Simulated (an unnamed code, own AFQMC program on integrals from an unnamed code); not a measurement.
# NaS+ (triplet): quantum Monte Carlo beside coupled cluster, cc-pVDZ

Aim: compute NaS+ (triplet) with auxiliary-field quantum Monte Carlo on the same integrals as coupled cluster, and set the energies side by side.

The runs use the unnamed code, Gaussian basis, and an in-house AFQMC program on its integrals; all values are calculated; cc-pVDZ, frozen cores.

Plan: Full CI; PBE (unrestricted); r2SCAN (unrestricted); PBE0 (unrestricted); B3LYP (unrestricted); wB97M-V (unrestricted); B2PLYP (unrestricted); CCSD(T) on UHF; Full CI; Full CI (quintet); CCSDT(Q) on UHF; CCSD(T) on UHF; CCSD(T) on UHF; Phaseless AFQMC, CISD trial on UHF; Phaseless AFQMC, single-determinant trial on UHF; Free-projection AFQMC, CISD trial on UHF; Phaseless AFQMC, first-order trial on UHF; Phaseless AFQMC, CID trial on UHF.

### Step 1. The geometry

The geometry is a PBE0/def2-TZVP stationary point (not a proven minimum).

2 atoms, charge 1, spin multiplicity 3.

Atoms are counted from 1 here; the program's logs count them from 0.

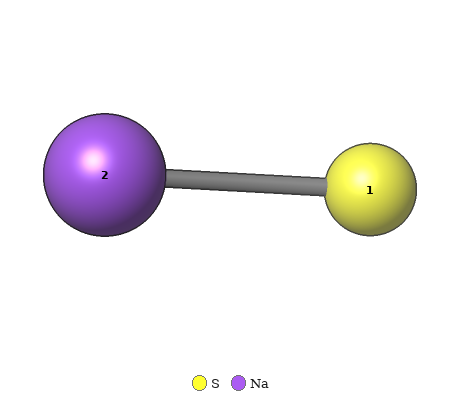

The structure; sulfur yellow, sodium purple; atoms are numbered from 1 in the order of the file.

### Step 2. Full CI

File in.yaml:

```yaml
crystal:
  periodic: [false, false, false]
  atoms:
    - {symbol: S, position_ang: [0.000000, 0.000000, 0.000000]}
    - {symbol: Na, position_ang: [0.000000, 0.000000, 2.855900]}
basis:
  gaussian: {orbitals: cc-pVDZ}
total_charge: 1
magnetization: {spin_polarized: false, initial_magnetization: 2}
correlation: {method: fci, electrons: outside_noble_gas}
```

Launch:

```sh
> dft run in.yaml --threads 1 --pin off --events-out ev --progress --plain --max-ram 1843MiB
```

The log of the run:

```text
Functional definition: HF
  name "HF"
  cite "Fock, Z. Phys. 61, 126 (1930) doi:10.1007/BF01340294"
  parent pbe
  exchange = exact_x
  correlation = 0
658 factors; integrals over basis functions are off by at most 2.2e-7 eV
mean field evaluation 1: about -15215.7197 eV, gradient 9.8e0 eV
mean field evaluation 2: about -15215.7309 eV, gradient 9.8e0 eV
mean field evaluation 4: about -15216.0852 eV, gradient 5.1e-1 eV
mean field evaluation 8: about -15216.0865 eV, gradient 2.3e-4 eV
mean field evaluation 16: about -15215.5855 eV, gradient 1.7e-6 eV
mean field evaluation 32: about -15216.0443 eV, gradient 6.4e-1 eV
mean field -15216.08645371 eV, -559.1808633399 hartree, gradient 3.1e-6 eV, S^2 2.000000; 7 other end points of the search recorded, 0 dependent functions left out
mean field evaluation 64: about -15216.2083 eV, gradient 2.4e-4 eV
determinant -15216.08645371 eV, -559.1808633399 hartree, with singles and doubles -15219.02803651 eV, -559.2889645139 hartree
determinant -15215.58546494 eV, -559.1624523421 hartree, with singles and doubles -15218.52685609 eV, -559.2705464733 hartree
determinant -15216.08645371 eV, -559.1808633399 hartree, with singles and doubles -15219.03449106 eV, -559.2892017143 hartree
determinant -15215.58546494 eV, -559.1624523421 hartree, with singles and doubles -15218.53083514 eV, -559.2706927007 hartree
10 core orbitals not correlated: weight in the atoms' cores, before any rotation towards them, 1.000 or more for the frozen orbitals, at most 0.000 for the correlated occupied ones
reference -15216.08645371 eV, -559.1808633399 hartree; 4, 2 occupied and 22, 24 virtual orbitals, 658 factors
state -15219.08840428 eV, -559.2911829886 hartree
Total energy: -15219.08840428 eV, -559.2911829886 hartree
```

It took 11 s on 1 thread of Arm Neoverse V2, shared host; peak memory 0.25 GiB.

From the report: 1,689,344 determinants, symmetry A2.

### Step 3. PBE (unrestricted)

Changes to in.yaml since step 2:

```diff
@@ -8,3 +8,4 @@
 total_charge: 1
-magnetization: {spin_polarized: false, initial_magnetization: 2}
-correlation: {method: fci, electrons: outside_noble_gas}
+magnetization: {spin_polarized: true, initial_magnetization: 2}
+hamiltonian: {xc: {name: PBE}}
+output: {orbitals: {seedname: orbitals}}
```

Launched as before.

The log of the run:

```text
Functional definition: PBE
  name "PBE"
  cite "Perdew, Burke & Ernzerhof, Phys. Rev. Lett. 77, 3865 (1996) doi:10.1103/PhysRevLett.77.3865"
  parent pbe
  parameter kappa = 0.804
  parameter beta = 0.06672455060314922
  exchange = pbe_x(kappa = kappa, mu = beta*pi^2/3)
  correlation = pbe_c(beta = beta)
359 factors; integrals over basis functions are off by at most 4.1e-4 eV
mean field evaluation 1: about -15233.8503 eV, gradient 1.7e1 eV
mean field evaluation 2: about -15233.8779 eV, gradient 1.7e1 eV
mean field evaluation 4: about -15236.0924 eV, gradient 4.1e-1 eV
mean field evaluation 8: about -15236.0918 eV, gradient 3.0e-3 eV
mean field evaluation 16: about -15235.4123 eV, gradient 4.0e0 eV
mean field evaluation 32: about -15236.0885 eV, gradient 5.9e-1 eV
mean field -15236.09176800 eV, -559.9160450799 hartree, gradient 7.7e-6 eV, S^2 2.003421; 4 other end points of the search recorded, 0 dependent functions left out
reference -15236.09184259 eV, -559.9160478213 hartree; 14, 12 occupied and 22, 24 virtual orbitals, 359 factors
Total energy: -15236.09184259 eV, -559.9160478213 hartree
```

It took 2 s on 1 thread of Arm Neoverse V2, shared host.

From the report: ⟨S²⟩ of the determinant 2.003 (pure triplet: 2.00).

### Step 4. r2SCAN (unrestricted)

Changes to in.yaml since step 3:

```diff
@@ -9,3 +9,2 @@
 magnetization: {spin_polarized: true, initial_magnetization: 2}
-hamiltonian: {xc: {name: PBE}}
-output: {orbitals: {seedname: orbitals}}
+hamiltonian: {xc: {name: r2SCAN}}
```

Launched as before.

The log of the run, cut to the lines that bear on the results:

```text
Functional definition: r2SCAN
  name "r2SCAN"
  cite "Furness, Kaplan, Ning, Perdew & Sun, J. Phys. Chem. Lett. 11, 8208 (2020) doi:10.1021/acs.jpclett.0c02405"
  cite "Furness, Kaplan, Ning, Perdew & Sun, J. Phys. Chem. Lett. 11, 9248 (2020) doi:10.1021/acs.jpclett.0c03077"
  parent r2scan
[...]
359 factors; integrals over basis functions are off by at most 4.1e-4 eV
[...]
mean field -15242.51218999 eV, -560.1519912361 hartree, gradient 5.1e-6 eV, S^2 2.005929; 4 other end points of the search recorded, 0 dependent functions left out
reference -15242.51221096 eV, -560.1519920068 hartree; 14, 12 occupied and 22, 24 virtual orbitals, 359 factors
Total energy: -15242.51221096 eV, -560.1519920068 hartree
```

Run time: 4.9 s. Hardware: 1 thread of Arm Neoverse V2, shared host.

From the report: ⟨S²⟩ of the determinant 2.006 (pure triplet: 2.00).

### Step 5. PBE0 (unrestricted)

Changes to in.yaml since step 4:

```diff
@@ -9,2 +9,3 @@
 magnetization: {spin_polarized: true, initial_magnetization: 2}
-hamiltonian: {xc: {name: r2SCAN}}
+hamiltonian: {xc: {name: PBE0}}
+output: {orbitals: {seedname: orbitals}}
```

The command is unchanged.

The log of the run:

```text
Functional definition: PBE0
  name "PBE0"
  cite "Adamo & Barone, J. Chem. Phys. 110, 6158 (1999) doi:10.1063/1.478522"
  cite "Perdew, Burke & Ernzerhof, Phys. Rev. Lett. 77, 3865 (1996) doi:10.1103/PhysRevLett.77.3865"
  parent pbe
  parameter a = 0.25
  parameter kappa = 0.804
  parameter beta = 0.06672455060314922
  exchange = (1 - a)*pbe_x(kappa = kappa, mu = beta*pi^2/3) + a*exact_x
  correlation = pbe_c(beta = beta)
359 factors; integrals over basis functions are off by at most 4.1e-4 eV
mean field evaluation 1: about -15236.0017 eV, gradient 1.4e1 eV
mean field evaluation 2: about -15237.0741 eV, gradient 8.6e0 eV
mean field evaluation 4: about -15237.5378 eV, gradient 2.6e-1 eV
mean field evaluation 8: about -15237.5453 eV, gradient 2.5e-3 eV
mean field evaluation 16: about -15237.5453 eV, gradient 1.1e-5 eV
mean field -15237.54528955 eV, -559.9694610117 hartree, gradient 1.1e-5 eV, S^2 2.004143; 1 other end points of the search recorded, 0 dependent functions left out
reference -15237.54533350 eV, -559.9694626270 hartree; 14, 12 occupied and 22, 24 virtual orbitals, 359 factors
Total energy: -15237.54533350 eV, -559.9694626270 hartree
```

Run time: 1.6 s. Hardware: 1 thread of Arm Neoverse V2, shared host.

From the report: ⟨S²⟩ of the determinant 2.004 (pure triplet: 2.00).

### Step 6. B3LYP (unrestricted)

Changes to in.yaml since step 5:

```diff
@@ -9,3 +9,2 @@
 magnetization: {spin_polarized: true, initial_magnetization: 2}
-hamiltonian: {xc: {name: PBE0}}
-output: {orbitals: {seedname: orbitals}}
+hamiltonian: {xc: {name: B3LYP}}
```

Same command.

The log of the run, cut to the lines that bear on the results:

```text
Functional definition: B3LYP
  name "B3LYP"
  cite "Stephens, Devlin, Chabalowski & Frisch, J. Phys. Chem. 98, 11623 (1994) doi:10.1021/j100096a001"
  cite "Becke, Phys. Rev. A 38, 3098 (1988) doi:10.1103/PhysRevA.38.3098"
  cite "Lee, Yang & Parr, Phys. Rev. B 37, 785 (1988) doi:10.1103/PhysRevB.37.785"
  cite "Vosko, Wilk & Nusair, Can. J. Phys. 58, 1200 (1980) doi:10.1139/p80-159"
[...]
359 factors; integrals over basis functions are off by at most 4.1e-4 eV
[...]
mean field -15244.87534563 eV, -560.2388356042 hartree, gradient 2.6e-5 eV, S^2 2.003540; 1 other end points of the search recorded, 0 dependent functions left out
reference -15244.87561593 eV, -560.2388455374 hartree; 14, 12 occupied and 22, 24 virtual orbitals, 359 factors
Total energy: -15244.87561593 eV, -560.2388455374 hartree
```

Wall time 1.3 s (1 thread of Arm Neoverse V2, shared host).

From the report: ⟨S²⟩ of the determinant 2.004 (pure triplet: 2.00).

### Step 7. wB97M-V (unrestricted)

Changes to in.yaml since step 6:

```diff
@@ -9,2 +9,3 @@
 magnetization: {spin_polarized: true, initial_magnetization: 2}
-hamiltonian: {xc: {name: B3LYP}}
+hamiltonian: {xc: {name: wB97M-V}}
+output: {orbitals: {seedname: orbitals}}
```

The command is unchanged.

The log of the run, cut to the lines that bear on the results:

```text
Functional definition: wB97M-V
  name "wB97M-V"
  cite "Mardirossian & Head-Gordon, J. Chem. Phys. 144, 214110 (2016) doi:10.1063/1.4952647"
  cite "Becke, J. Chem. Phys. 107, 8554 (1997) doi:10.1063/1.475007"
  cite "Vydrov & Van Voorhis, J. Chem. Phys. 133, 244103 (2010) doi:10.1063/1.3521275"
  # Of w^i u^j: cxij and so on, Table III.
[...]
  gx(w, u) = 1 - cx + cx01*u + cx10*w
  gss(w, u) = css00 + css04*u^4 + css10*w + css20*w^2 + css43*w^4*u^3
  gos(w, u) = cos00 + cos10*w + (cos20 + cos21*u)*w^2 + (cos60 + cos61*u)*w^6
[...]
      + integral(e_c_pw_mod_opposite_spin*gos(b97_w_opposite, b97_u_opposite)) + vv10(b, c)
359 factors; integrals over basis functions are off by at most 4.1e-4 eV
142 factors; integrals over basis functions are off by at most 1.1e-4 eV
[...]
mean field -15243.13869025 eV, -560.1750146963 hartree, gradient 2.5e-6 eV, S^2 2.002887; 1 other end points of the search recorded, 0 dependent functions left out
reference -15243.13877227 eV, -560.1750177103 hartree; 14, 12 occupied and 22, 24 virtual orbitals, 359 factors
Total energy: -15243.13877227 eV, -560.1750177103 hartree
```

Wall time 7.5 s (1 thread of Arm Neoverse V2, shared host).

From the report: ⟨S²⟩ of the determinant 2.003 (pure triplet: 2.00).

### Step 8. B2PLYP (unrestricted)

Changes to in.yaml since step 7:

```diff
@@ -9,3 +9,3 @@
 magnetization: {spin_polarized: true, initial_magnetization: 2}
-hamiltonian: {xc: {name: wB97M-V}}
-output: {orbitals: {seedname: orbitals}}
+hamiltonian: {xc: {name: B2PLYP}}
+correlation: {electrons: outside_noble_gas}
```

Launched as before.

The log of the run, cut to the lines that bear on the results:

```text
Functional definition: B2PLYP
  name "B2PLYP"
  cite "Grimme, J. Chem. Phys. 124, 034108 (2006) doi:10.1063/1.2148954"
  cite "Becke, Phys. Rev. A 38, 3098 (1988) doi:10.1103/PhysRevA.38.3098"
  cite "Lee, Yang & Parr, Phys. Rev. B 37, 785 (1988) doi:10.1103/PhysRevB.37.785"
[...]
359 factors; integrals over basis functions are off by at most 4.1e-4 eV
[...]
mean field -15236.56462483 eV, -559.9334222480 hartree, gradient 1.3e-6 eV, S^2 2.005289; 4 other end points of the search recorded, 0 dependent functions left out
10 core orbitals not correlated: weight in the atoms' cores, before any rotation towards them, 1.000 or more for the frozen orbitals, at most 0.000 for the correlated occupied ones
reference -15236.56477730 eV, -559.9334278513 hartree; 4, 2 occupied and 22, 24 virtual orbitals, 359 factors
second order -2.86845304 eV of doubles, -0.00000000 eV of singles
Total energy: -15237.33925962 eV, -559.9618895516 hartree
```

Run time: 2.4 s. Hardware: 1 thread of Arm Neoverse V2, shared host.

From the report: ⟨S²⟩ of the determinant 2.005 (pure triplet: 2.00).

### Step 9. CCSD(T) on UHF

Changes to in.yaml since step 8:

```diff
@@ -9,3 +9,2 @@
 magnetization: {spin_polarized: true, initial_magnetization: 2}
-hamiltonian: {xc: {name: B2PLYP}}
-correlation: {electrons: outside_noble_gas}
+correlation: {method: ccsd_t, electrons: outside_noble_gas, hamiltonian_folder: ham}
```

Launched as before.

The log of the run, cut to the lines that bear on the results:

```text
Functional definition: HF
  name "HF"
  cite "Fock, Z. Phys. 61, 126 (1930) doi:10.1007/BF01340294"
  parent pbe
[...]
359 factors; integrals over basis functions are off by at most 4.1e-4 eV
[...]
mean field -15216.20827038 eV, -559.1853400200 hartree, gradient 2.5e-6 eV, S^2 2.009297; 7 other end points of the search recorded, 0 dependent functions left out
determinant -15216.20827038 eV, -559.1853400200 hartree, with singles and doubles -15219.03249306 eV, -559.2891282894 hartree
determinant -15215.69199170 eV, -559.1663671287 hartree, with singles and doubles -15218.53019686 eV, -559.2706692442 hartree
determinant -15216.20827038 eV, -559.1853400200 hartree, with singles and doubles -15219.03809138 eV, -559.2893340237 hartree
determinant -15215.69199170 eV, -559.1663671287 hartree, with singles and doubles -15218.53395946 eV, -559.2708075173 hartree
10 core orbitals not correlated: weight in the atoms' cores, before any rotation towards them, 1.000 or more for the frozen orbitals, at most 0.000 for the correlated occupied ones
reference -15216.20827038 eV, -559.1853400200 hartree; 4, 2 occupied and 22, 24 virtual orbitals, 359 factors
second order -2.31107505 eV of doubles, -0.00000000 eV of singles
cycle   1  -2.82982128 eV  change   -2.8e-7 eV  update   1.6e-6
perturbative correction -0.03824844 eV, -0.0014056042 hartree
Total energy: -15219.07634010 eV, -559.2907396383 hartree
```

Run time: 0.9 s. Hardware: 1 thread of Arm Neoverse V2, shared host.

From the report: ⟨S²⟩ of the determinant 2.009 (pure triplet: 2.00); correlation -2.8681 eV; T1 0.008; largest double amplitude 0.05.

This run also writes the integrals to the folder ham.

### Step 10. Full CI

File in.yaml:

```yaml
hamiltonian:
  integrals:
    folder: ../ham
correlation: {method: fci}
```

Launched as before.

The log of the run:

```text
Functional definition: HF
  name "HF"
  cite "Fock, Z. Phys. 61, 126 (1930) doi:10.1007/BF01340294"
  parent pbe
  exchange = exact_x
  correlation = 0
reference -15216.20827038 eV, -559.1853400200 hartree; 4, 2 occupied and 22, 24 virtual orbitals, 359 factors
state -15219.08900059 eV, -559.2912049028 hartree
Total energy: -15219.08900059 eV, -559.2912049028 hartree
```

It took 58 s on 1 thread of Arm Neoverse V2, shared host; peak memory 0.27 GiB.

From the report: 1,216,796 determinants.

### Step 11. Full CI (quintet)

File in.yaml:

```yaml
crystal:
  periodic: [false, false, false]
  atoms:
    - {symbol: S, position_ang: [0.000000, 0.000000, 0.000000]}
    - {symbol: Na, position_ang: [0.000000, 0.000000, 2.855900]}
basis:
  gaussian: {orbitals: cc-pVDZ}
total_charge: 1
magnetization: {spin_polarized: false, initial_magnetization: 4}
correlation: {method: fci, electrons: outside_noble_gas}
```

The command is unchanged.

The log of the run:

```text
Functional definition: HF
  name "HF"
  cite "Fock, Z. Phys. 61, 126 (1930) doi:10.1007/BF01340294"
  parent pbe
  exchange = exact_x
  correlation = 0
658 factors; integrals over basis functions are off by at most 2.2e-7 eV
mean field evaluation 1: about -15210.2138 eV, gradient 5.6e0 eV
mean field evaluation 2: about -15210.2260 eV, gradient 5.7e0 eV
mean field evaluation 4: about -15210.6242 eV, gradient 3.3e-1 eV
mean field evaluation 8: about -15210.6282 eV, gradient 7.1e-4 eV
mean field -15210.62822194 eV, -558.9802770220 hartree, gradient 2.1e-6 eV, S^2 6.000000; 0 other end points of the search recorded, 0 dependent functions left out
mean field evaluation 16: about -15210.4710 eV, gradient 3.5e0 eV
10 core orbitals not correlated: weight in the atoms' cores, before any rotation towards them, 1.000 or more for the frozen orbitals, at most 0.000 for the correlated occupied ones
reference -15210.62822194 eV, -558.9802770220 hartree; 5, 1 occupied and 21, 25 virtual orbitals, 658 factors
state -15213.15268348 eV, -559.0730492727 hartree
Total energy: -15213.15268348 eV, -559.0730492727 hartree
```

It took 17 s on 1 thread of Arm Neoverse V2, shared host.

From the report: 429,776 determinants, symmetry A2.

### Step 12. CCSDT(Q) on UHF

Changes to in.yaml since step 11:

```diff
@@ -8,3 +8,3 @@
 total_charge: 1
-magnetization: {spin_polarized: false, initial_magnetization: 4}
-correlation: {method: fci, electrons: outside_noble_gas}
+magnetization: {spin_polarized: true, initial_magnetization: 2}
+correlation: {method: ccsdt_q, electrons: outside_noble_gas}
```

Launched as before.

The log of the run, cut to the lines that bear on the results:

```text
Functional definition: HF
  name "HF"
  cite "Fock, Z. Phys. 61, 126 (1930) doi:10.1007/BF01340294"
  parent pbe
[...]
658 factors; integrals over basis functions are off by at most 2.2e-7 eV
[...]
mean field -15216.20833320 eV, -559.1853423287 hartree, gradient 1.8e-6 eV, S^2 2.009297; 7 other end points of the search recorded, 0 dependent functions left out
determinant -15216.20833320 eV, -559.1853423287 hartree, with singles and doubles -15219.03255837 eV, -559.2891306895 hartree
determinant -15215.69204041 eV, -559.1663689184 hartree, with singles and doubles -15218.53024908 eV, -559.2706711634 hartree
determinant -15216.20833320 eV, -559.1853423287 hartree, with singles and doubles -15219.03815521 eV, -559.2893363695 hartree
determinant -15215.69204041 eV, -559.1663689184 hartree, with singles and doubles -15218.53401028 eV, -559.2708093848 hartree
10 core orbitals not correlated: weight in the atoms' cores, before any rotation towards them, 1.000 or more for the frozen orbitals, at most 0.000 for the correlated occupied ones
reference -15216.20833320 eV, -559.1853423287 hartree; 4, 2 occupied and 22, 24 virtual orbitals, 658 factors
second order -2.31107441 eV of doubles, -0.00000000 eV of singles
cycle   1  -2.70741739 eV  change   -4.0e-1 eV  update   4.3e-2
[...]
cycle  16  -2.87702537 eV  change    3.7e-8 eV  update   4.5e-7
perturbative correction -0.00300203 eV, -0.0001103225 hartree
Total energy: -15219.08836060 eV, -559.2911813833 hartree
```

Run time: 3.1 s. Hardware: 1 thread of Arm Neoverse V2, shared host.

From the report: ⟨S²⟩ of the determinant 2.009 (pure triplet: 2.00); correlation -2.8800 eV; T1 0.008; largest double amplitude 0.05.

### Step 13. CCSD(T) on UHF

File in.yaml:

```yaml
crystal:
  periodic: [false, false, false]
  atoms:
    - {symbol: S, position_ang: [0.000000, 0.000000, 0.000000]}
    - {symbol: Na, position_ang: [0.000000, 0.000000, 2.855900]}
basis:
  gaussian: {orbitals: def2-TZVPP}
total_charge: 1
magnetization: {spin_polarized: true, initial_magnetization: 2}
correlation: {method: ccsd_t, electrons: outside_noble_gas}
```

Launched as before.

The log of the run, cut to the lines that bear on the results:

```text
Functional definition: HF
  name "HF"
  cite "Fock, Z. Phys. 61, 126 (1930) doi:10.1007/BF01340294"
  parent pbe
[...]
522 factors; integrals over basis functions are off by at most 8.0e-4 eV
[...]
mean field -15216.32938678 eV, -559.1897909658 hartree, gradient 5.5e-6 eV, S^2 2.013734; 7 other end points of the search recorded, 0 dependent functions left out
determinant -15216.32938678 eV, -559.1897909658 hartree, with singles and doubles -15220.13760979 eV, -559.3297405799 hartree
determinant -15215.83411548 eV, -559.1715900810 hartree, with singles and doubles -15219.67439734 eV, -559.3127178365 hartree
determinant -15216.32938678 eV, -559.1897909658 hartree, with singles and doubles -15220.12883904 eV, -559.3294182608 hartree
determinant -15215.83411548 eV, -559.1715900810 hartree, with singles and doubles -15219.66583589 eV, -559.3124032090 hartree
10 core orbitals not correlated: weight in the atoms' cores, before any rotation towards them, 1.000 or more for the frozen orbitals, at most 0.000 for the correlated occupied ones
reference -15216.32938678 eV, -559.1897909658 hartree; 4, 2 occupied and 60, 62 virtual orbitals, 522 factors
second order -3.16400234 eV of doubles, -0.00000000 eV of singles
cycle   1  -3.79945208 eV  change    1.7e-7 eV  update   1.6e-6
perturbative correction -0.13090487 eV, -0.0048106652 hartree
Total energy: -15220.25974373 eV, -559.3342289196 hartree
```

It took 5.5 s on 1 thread of Arm Neoverse V2, shared host.

From the report: ⟨S²⟩ of the determinant 2.014 (pure triplet: 2.00); correlation -3.9304 eV; T1 0.010; largest double amplitude 0.05.

### Step 14. CCSD(T) on UHF

Changes to in.yaml since step 13:

```diff
@@ -6,3 +6,3 @@
 basis:
-  gaussian: {orbitals: def2-TZVPP}
+  gaussian: {orbitals: "def2-QZVPP.json"}
 total_charge: 1
```

Same command.

The log of the run, cut to the lines that bear on the results:

```text
Functional definition: HF
  name "HF"
  cite "Fock, Z. Phys. 61, 126 (1930) doi:10.1007/BF01340294"
  parent pbe
[...]
771 factors; integrals over basis functions are off by at most 8.9e-4 eV
[...]
mean field -15216.81879989 eV, -559.2077765657 hartree, gradient 3.6e-6 eV, S^2 2.014441; 9 other end points of the search recorded, 0 dependent functions left out
determinant -15216.81879989 eV, -559.2077765657 hartree, with singles and doubles -15220.94667873 eV, -559.3594733152 hartree
determinant -15216.33340151 eV, -559.1899385043 hartree, with singles and doubles -15220.49174633 eV, -559.3427548579 hartree
determinant -15216.81879989 eV, -559.2077765657 hartree, with singles and doubles -15220.87984019 eV, -559.3570170442 hartree
determinant -15216.33340151 eV, -559.1899385043 hartree, with singles and doubles -15220.42504790 eV, -559.3403037357 hartree
10 core orbitals not correlated: weight in the atoms' cores, before any rotation towards them, 1.000 or more for the frozen orbitals, at most 0.000 for the correlated occupied ones
reference -15216.81879989 eV, -559.2077765657 hartree; 4, 2 occupied and 114, 116 virtual orbitals, 771 factors
second order -3.47270524 eV of doubles, -0.00000000 eV of singles
cycle   1  -4.06103961 eV  change    7.0e-7 eV  update   1.4e-6
perturbative correction -0.15890078 eV, -0.0058394960 hartree
Total energy: -15221.03874027 eV, -559.3628565145 hartree
```

Wall time 36 s (1 thread of Arm Neoverse V2, shared host); peak memory 1.1 GiB.

From the report: ⟨S²⟩ of the determinant 2.014 (pure triplet: 2.00); correlation -4.2199 eV; T1 0.011; largest double amplitude 0.04.

[end of part 1 of 2]
